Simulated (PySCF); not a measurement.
# One shape, several levels: H2Se (hydrogen selenide)

We compute a comparison of 6 runs (PBE0/SBKJC, SVWN5/SBKJC, UPBE0/SBKJC, r2SCAN/SBKJC, wB97X-V/SBKJC, BCCD(T)/SBKJC) of H2Se (hydrogen selenide). The job is set up through a Python script.

The results are computed with PySCF 2.14.0.

## (1) The molecule

The species is H2Se (3 atoms), meant as a singlet with charge 0. SMILES: `[SeH2]`. The Se1–H3 distance was set to 2.640 Å, away from the relaxed value. At this shape a bond of the SMILES string is far longer than usual.

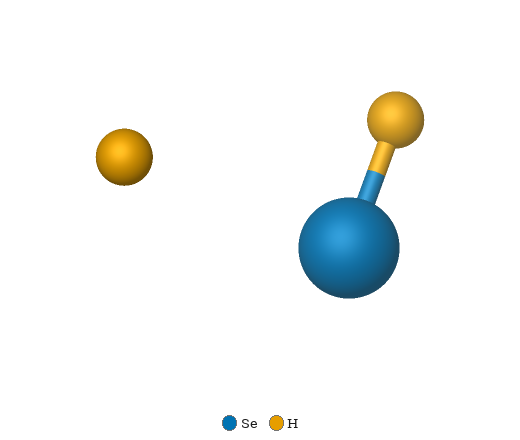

The structure, seen from a chosen angle (selenium blue, hydrogen amber).

## (2) A single-point energy at PBE0/SBKJC (core potential) (run 1)

calc.py

```python
from pyscf import gto, dft

molecule = gto.M(
    atom='''
Se     1.494075     0.159299     0.843599
H      0.978845     1.525879     0.707289
H     -0.606090    -0.817190    -0.424060
''',
    verbose=4,
    basis='sbkjc',
    max_memory=1860,
    ecp={'Se': 'sbkjc'},
)

mf = dft.RKS(molecule, xc='pbe0')
mf.grids.level = 5
mf.conv_tol = 1e-10
mf.kernel()
if not mf.converged:
    mf = mf.newton().run(mf.mo_coeff, mf.mo_occ)

e_final = mf.e_tot
print('E = %.10f Eh' % e_final)
```

Run with:

```console
$ OMP_NUM_THREADS=1 python calc.py
```

The log of the run:

```text
PySCF version 2.14.0

[INPUT] num. atoms = 3
[INPUT] num. electrons = 8
[INPUT] charge = 0
[INPUT] spin (= nelec alpha-beta = 2S) = 0
[INPUT] symmetry False subgroup None
[INPUT] Mole.unit = angstrom
[INPUT] Symbol           X                Y                Z      unit          X                Y                Z       unit  Magmom
[INPUT]  1 Se     1.494075000000   0.159299000000   0.843599000000 AA    2.823392559560   0.301031481917   1.594171068957 Bohr   0.0
[INPUT]  2 H      0.978845000000   1.525879000000   0.707289000000 AA    1.849748968400   2.883493409225   1.336582500917 Bohr   0.0
[INPUT]  3 H     -0.606090000000  -0.817190000000  -0.424060000000 AA   -1.145344106838  -1.544265291733  -0.801357260383 Bohr   0.0

nuclear repulsion = 3.54080998840681
number of shells = 8
number of NR pGTOs = 26
number of NR cGTOs = 12
basis = sbkjc
ecp = {'Se': 'sbkjc'}

******** <class 'pyscf.dft.rks.RKS'> ********
method = RKS
initial guess = minao
damping factor = 0
level_shift factor = 0
DIIS = <class 'pyscf.scf.diis.CDIIS'>
diis_start_cycle = 1
diis_space = 8
diis_damp = 0
SCF conv_tol = 1e-10
SCF conv_tol_grad = None
SCF max_cycles = 50
direct_scf = True
direct_scf_tol = 1e-13
XC library pyscf.dft.libxc version 7.0.0
    S. Lehtola, C. Steigemann, M. J.T. Oliveira, and M. A.L. Marques.,  SoftwareX 7, 1–5 (2018)
XC functionals = pbe0
radial grids:
    Treutler-Ahlrichs [JCP 102, 346 (1995); DOI:10.1063/1.469408] (M4) radial grids

becke partition: Becke, JCP 88, 2547 (1988); DOI:10.1063/1.454033
pruning grids: <function nwchem_prune>
grids dens level: 5
symmetrized grids: False
atomic radii adjust function: <function treutler_atomic_radii_adjust>
small_rho_cutoff = 0
Set gradient conv threshold to 1e-05
Initial guess from minao.
tot grids = 91816
init E= -10.0039210264298
  HOMO = -0.161464838872487  LUMO = -0.117502799266513  gap/eV = 1.19627
cycle= 1 E= -10.3505952381493  delta_E= -0.347  |g|= 0.279  |ddm|= 2.05
  HOMO = -0.34585827055454  LUMO = -0.137804938923136  gap/eV = 5.66142
cycle= 2 E= -10.2231549480871  delta_E= 0.127  |g|= 0.418  |ddm|= 1.29
  HOMO = -0.249675711063667  LUMO = -0.170955528736894  gap/eV = 2.14209
cycle= 3 E= -10.3889901423317  delta_E= -0.166  |g|= 0.113  |ddm|= 1.05
  HOMO = -0.254358937724184  LUMO = -0.163766335451218  gap/eV = 2.46515
cycle= 4 E= -10.3968333538428  delta_E= -0.00784  |g|= 0.0324  |ddm|= 0.127
  HOMO = -0.260446481413671  LUMO = -0.166028093224832  gap/eV = 2.56926
cycle= 5 E= -10.3973722772221  delta_E= -0.000539  |g|= 0.0118  |ddm|= 0.0365
  HOMO = -0.261164137462253  LUMO = -0.165352663131659  gap/eV = 2.60716
cycle= 6 E= -10.3974630269271  delta_E= -9.07e-05  |g|= 0.00351  |ddm|= 0.0135
  HOMO = -0.261501272839108  LUMO = -0.165219761250471  gap/eV = 2.61995
cycle= 7 E= -10.3974714296424  delta_E= -8.4e-06  |g|= 0.00033  |ddm|= 0.00502
  HOMO = -0.261533407632184  LUMO = -0.165205257355631  gap/eV = 2.62122
cycle= 8 E= -10.3974715065979  delta_E= -7.7e-08  |g|= 2.04e-05  |ddm|= 0.000502
  HOMO = -0.261535761215017  LUMO = -0.165204687831628  gap/eV = 2.62130
cycle= 9 E= -10.3974715068873  delta_E= -2.89e-10  |g|= 1.26e-06  |ddm|= 3.04e-05
  HOMO = -0.261535874222199  LUMO = -0.165204589957288  gap/eV = 2.62131
cycle= 10 E= -10.3974715068884  delta_E= -1.14e-12  |g|= 2.94e-08  |ddm|= 2.04e-06
  HOMO = -0.261535885977613  LUMO = -0.165204585009404  gap/eV = 2.62131
Extra cycle  E= -10.3974715068884  delta_E= -1.42e-14  |g|= 8.25e-08  |ddm|= 1.77e-07
converged SCF energy = -10.3974715068884
E = -10.3974715069 Eh
```

It took 1.1 s on 1 thread of Arm Neoverse V2, shared host; peak memory 0.15 GiB.

## (3) The energy at SVWN5/SBKJC (core potential) (run 2)

input.py

```python
from pyscf import gto, dft

molecule = gto.M(
    atom='Se 1.494075 0.159299 0.843599; H 0.978845 1.525879 0.707289; H -0.606090 -0.817190 -0.424060',
    max_memory=1860,
    charge=0,
    verbose=4,
    ecp={'Se': 'sbkjc'},
    basis='sbkjc',
)

ks = dft.RKS(molecule)
ks.xc = 'svwn'
ks.conv_tol = 1e-10
ks.grids.level = 5
ks.kernel()
if not ks.converged:
    ks = ks.newton().run(ks.mo_coeff, ks.mo_occ)

e_final = ks.e_tot
print(f'total energy: {e_final:.8f} hartree')
```

Run with:

```console
$ OMP_NUM_THREADS=1 python input.py
```

The log of the run:

```text
PySCF version 2.14.0

[INPUT] num. atoms = 3
[INPUT] num. electrons = 8
[INPUT] charge = 0
[INPUT] spin (= nelec alpha-beta = 2S) = 0
[INPUT] symmetry False subgroup None
[INPUT] Mole.unit = angstrom
[INPUT] Symbol           X                Y                Z      unit          X                Y                Z       unit  Magmom
[INPUT]  1 Se     1.494075000000   0.159299000000   0.843599000000 AA    2.823392559560   0.301031481917   1.594171068957 Bohr   0.0
[INPUT]  2 H      0.978845000000   1.525879000000   0.707289000000 AA    1.849748968400   2.883493409225   1.336582500917 Bohr   0.0
[INPUT]  3 H     -0.606090000000  -0.817190000000  -0.424060000000 AA   -1.145344106838  -1.544265291733  -0.801357260383 Bohr   0.0

nuclear repulsion = 3.54080998840681
number of shells = 8
number of NR pGTOs = 26
number of NR cGTOs = 12
basis = sbkjc
ecp = {'Se': 'sbkjc'}

******** <class 'pyscf.dft.rks.RKS'> ********
method = RKS
initial guess = minao
damping factor = 0
level_shift factor = 0
DIIS = <class 'pyscf.scf.diis.CDIIS'>
diis_start_cycle = 1
diis_space = 8
diis_damp = 0
SCF conv_tol = 1e-10
SCF conv_tol_grad = None
SCF max_cycles = 50
direct_scf = True
direct_scf_tol = 1e-13
XC library pyscf.dft.libxc version 7.0.0
    S. Lehtola, C. Steigemann, M. J.T. Oliveira, and M. A.L. Marques.,  SoftwareX 7, 1–5 (2018)
XC functionals = svwn
    P. A. M. Dirac.,  Math. Proc. Cambridge Philos. Soc. 26, 376 (1930)
    F. Bloch.,  Z. Phys. 57, 545 (1929)
    S. H. Vosko, L. Wilk, and M. Nusair.,  Can. J. Phys. 58, 1200 (1980)
radial grids:
    Treutler-Ahlrichs [JCP 102, 346 (1995); DOI:10.1063/1.469408] (M4) radial grids

becke partition: Becke, JCP 88, 2547 (1988); DOI:10.1063/1.454033
pruning grids: <function nwchem_prune>
grids dens level: 5
symmetrized grids: False
atomic radii adjust function: <function treutler_atomic_radii_adjust>
small_rho_cutoff = 0
Set gradient conv threshold to 1e-05
[... 1 set-up line as earlier in the session ...]
tot grids = 91816
init E= -10.0088258440779
  HOMO = -0.141844470995527  LUMO = -0.104603354474744  gap/eV = 1.01338
cycle= 1 E= -10.2540944470054  delta_E= -0.245  |g|= 0.398  |ddm|= 2.17
  HOMO = -0.351528026106236  LUMO = -0.108186344927337  gap/eV = 6.62166
cycle= 2 E= -9.98945778651101  delta_E= 0.265  |g|= 0.55  |ddm|= 1.93
  HOMO = -0.192753738035045  LUMO = -0.170531967804522  gap/eV = 0.60469
cycle= 3 E= -10.3308087305746  delta_E= -0.341  |g|= 0.183  |ddm|= 1.65
  HOMO = -0.203978369996101  LUMO = -0.17670140113382  gap/eV = 0.74224
cycle= 4 E= -10.3506954731796  delta_E= -0.0199  |g|= 0.0313  |ddm|= 0.263
  HOMO = -0.213593068512244  LUMO = -0.191409831274184  gap/eV = 0.60364
cycle= 5 E= -10.3487723090719  delta_E= 0.00192  |g|= 0.0598  |ddm|= 0.101
  HOMO = -0.215467546374108  LUMO = -0.190903914868797  gap/eV = 0.66841
cycle= 6 E= -10.3510096046797  delta_E= -0.00224  |g|= 0.0185  |ddm|= 0.064
  HOMO = -0.2160968013274  LUMO = -0.190761681551775  gap/eV = 0.68940
cycle= 7 E= -10.3512096173264  delta_E= -0.0002  |g|= 0.00597  |ddm|= 0.0194
  HOMO = -0.216393733637864  LUMO = -0.190709979206775  gap/eV = 0.69889
cycle= 8 E= -10.3512347282431  delta_E= -2.51e-05  |g|= 0.00031  |ddm|= 0.00896
  HOMO = -0.216416931113488  LUMO = -0.190708098674155  gap/eV = 0.69957
cycle= 9 E= -10.3512347931611  delta_E= -6.49e-08  |g|= 7.53e-06  |ddm|= 0.000467
  HOMO = -0.216416940112201  LUMO = -0.190707792420763  gap/eV = 0.69958
cycle= 10 E= -10.3512347931959  delta_E= -3.48e-11  |g|= 2.62e-06  |ddm|= 1.77e-05
  HOMO = -0.216417758540161  LUMO = -0.190707470971497  gap/eV = 0.69961
Extra cycle  E= -10.351234793051  delta_E= 1.45e-10  |g|= 1.47e-05  |ddm|= 2.62e-05
converged SCF energy = -10.351234793051
total energy: -10.35123479 hartree
```

Wall time 0.9 s (1 thread of Arm Neoverse V2, shared host); peak memory 0.12 GiB.

## (4) The energy at UPBE0/SBKJC (core potential) (run 3)

run.py

```python
from pyscf import gto, dft

mol = gto.Mole()
mol.atom = '''
Se   1.494075   0.159299   0.843599
H    0.978845   1.525879   0.707289
H   -0.606090  -0.817190  -0.424060
'''
mol.max_memory = 1860
mol.ecp = {'Se': 'sbkjc'}
mol.basis = 'sbkjc'
mol.charge = 0
mol.verbose = 4
mol.build()

myscf = dft.UKS(mol, xc='pbe0')
myscf.conv_tol = 1e-10
myscf.grids.level = 5
myscf.kernel()
if not myscf.converged:
    myscf = myscf.newton().run(myscf.mo_coeff, myscf.mo_occ)
for _ in range(3):
    mo, _, stable, _ = myscf.stability(return_status=True)
    if stable:
        break
    myscf.kernel(myscf.make_rdm1(mo, myscf.mo_occ))

energy = myscf.e_tot
print(f'total energy: {energy:.8f} hartree')
```

Run with:

```console
$ OMP_NUM_THREADS=1 python run.py
```

The log of the run:

```text
PySCF version 2.14.0

[INPUT] num. atoms = 3
[INPUT] num. electrons = 8
[INPUT] charge = 0
[INPUT] spin (= nelec alpha-beta = 2S) = 0
[INPUT] symmetry False subgroup None
[INPUT] Mole.unit = angstrom
[INPUT] Symbol           X                Y                Z      unit          X                Y                Z       unit  Magmom
[INPUT]  1 Se     1.494075000000   0.159299000000   0.843599000000 AA    2.823392559560   0.301031481917   1.594171068957 Bohr   0.0
[INPUT]  2 H      0.978845000000   1.525879000000   0.707289000000 AA    1.849748968400   2.883493409225   1.336582500917 Bohr   0.0
[INPUT]  3 H     -0.606090000000  -0.817190000000  -0.424060000000 AA   -1.145344106838  -1.544265291733  -0.801357260383 Bohr   0.0

nuclear repulsion = 3.54080998840681
number of shells = 8
number of NR pGTOs = 26
number of NR cGTOs = 12
basis = sbkjc
ecp = {'Se': 'sbkjc'}

[... 82 lines left out ...]
converged SCF energy = -10.3974715068884  <S^2> = 1.6431301e-14  2S+1 = 1
[... 72 lines left out ...]
converged SCF energy = -10.4119049563177  <S^2> = 0.68922481  2S+1 = 1.9382722
[... 2 lines left out ...]
total energy: -10.41190496 hartree
```

Wall time 4.8 s (1 thread of Arm Neoverse V2, shared host); peak memory 0.28 GiB.

Runs 4 to 5 aren't shown in full; the table further down has their settings and results.

## (5) The energy at BCCD(T)/SBKJC (core potential) (run 6)

job.py

```python
from pyscf import gto, cc
from pyscf.cc.bccd import bccd_kernel_

system = gto.M(
    atom='Se 1.494075 0.159299 0.843599; H 0.978845 1.525879 0.707289; H -0.606090 -0.817190 -0.424060',
    basis='sbkjc',
    ecp={'Se': 'sbkjc'},
    charge=0,
    max_memory=1860,
    verbose=3,
    spin=0,
)

myscf = system.RHF()
myscf.conv_tol = 1e-10
myscf.kernel()
if not myscf.converged:
    myscf = myscf.newton().run(myscf.mo_coeff, myscf.mo_occ)

mycc = cc.CCSD(myscf).run()
mycc = bccd_kernel_(mycc, diis=True)
e_t = mycc.ccsd_t()
energy = mycc.e_tot + e_t
print('E(%s) = %.9f' % ('BCCD(T)', energy))
```

Run with:

```console
$ OMP_NUM_THREADS=1 python job.py
```

The log of the run:

```text
converged SCF energy = -10.1258295177427
E(CCSD) = -10.24318221642106  E_corr = -0.1173526986783121
BCCD loop starts.

[... 22 lines left out ...]
CCSD converged
[... 22 lines left out ...]
CCSD converged
[... 20 lines left out ...]
CCSD converged
[... 3 lines left out ...]
******** <class 'pyscf.cc.ccsd.CCSD'> ********
CC2 = 0
CCSD nocc = 4, nmo = 12
max_cycle = 50
direct = 0
conv_tol = 1e-07
conv_tol_normt = 1e-05
diis_space = 6
diis_start_cycle = 0
diis_start_energy_diff = 1e+09
Init E_corr(CCSD) = -0.12302887450233
cycle = 1  E_corr(CCSD) = -0.123029031548492  dE = -1.57046162e-07  norm(t1,t2) = 3.95605e-05
cycle = 2  E_corr(CCSD) = -0.123029630529635  dE = -5.98981143e-07  norm(t1,t2) = 8.86783e-06
cycle = 3  E_corr(CCSD) = -0.123029392080625  dE = 2.3844901e-07  norm(t1,t2) = 3.62982e-06
cycle = 4  E_corr(CCSD) = -0.123029353700376  dE = 3.83802491e-08  norm(t1,t2) = 1.0718e-06
CCSD converged
E(CCSD) = -10.24317940713694  E_corr = -0.123029353700376
BCC iter:    3  E:     -10.243179407137  dE:   -1.415e-07  |t1|:    1.983e-06
CCSD(T) correction = -0.00148298644770896
E(BCCD(T)) = -10.244662394
```

Run time: 0.82 s. Hardware: 1 thread of Arm Neoverse V2, shared host; peak memory 0.12 GiB.

## (6) Overview of the runs

```csv
run,level,follow instability,nlc grid,energy (Eh),dipole moment (D),HOMO energy (eV),LUMO energy (eV),wall time
1,PBE0/SBKJC (core potential),–,–,-10.397472,1.43,-7.12,-4.50,1.1 s
2,SVWN5/SBKJC (core potential),–,–,-10.351235,1.55,-5.89,-5.19,0.9 s
3,UPBE0/SBKJC (core potential),yes,–,-10.411905,1.40,-6.85,-4.12,4.8 s
4,r2SCAN/SBKJC (core potential),–,–,-10.409023,1.40,-6.15,-5.26,1.5 s
5,wB97X-V/SBKJC (core potential),–,1,-10.373975,1.42,-9.52,-2.52,6.3 s
6,BCCD(T)/SBKJC (core potential),–,–,-10.244662,–,–,–,0.82 s
```

## (7) Outcome

| quantity | value |
| --- | --- |
| run 6: total energy | -10.24466 Eh |
| run 6: correlation energy | -118.8 mEh |
| run 6: (T) correction | -1.48 mEh |

**Reading.** Over runs 1, 2, 3, 4, 5 the dipole moment (its size) runs from 1.40 D (r2SCAN/SBKJC) to 1.55 D (SVWN5/SBKJC). Over runs 1, 2, 3, 4, 5 the HOMO–LUMO gap runs from 0.70 eV (SVWN5/SBKJC) to 7.00 eV (wB97X-V/SBKJC). Totals of different functionals can't be ranked against each other. In runs 1, 2, 4, 5 a closed-shell determinant meets a far-stretched bond, which it describes badly. Spin contamination of the reference: run 3 ⟨S²⟩ = 0.69. Where it is this large, the reference is a mixture of spin states, and values that rest on it are in doubt. All runs together took 15 s, the longest 6.3 s.
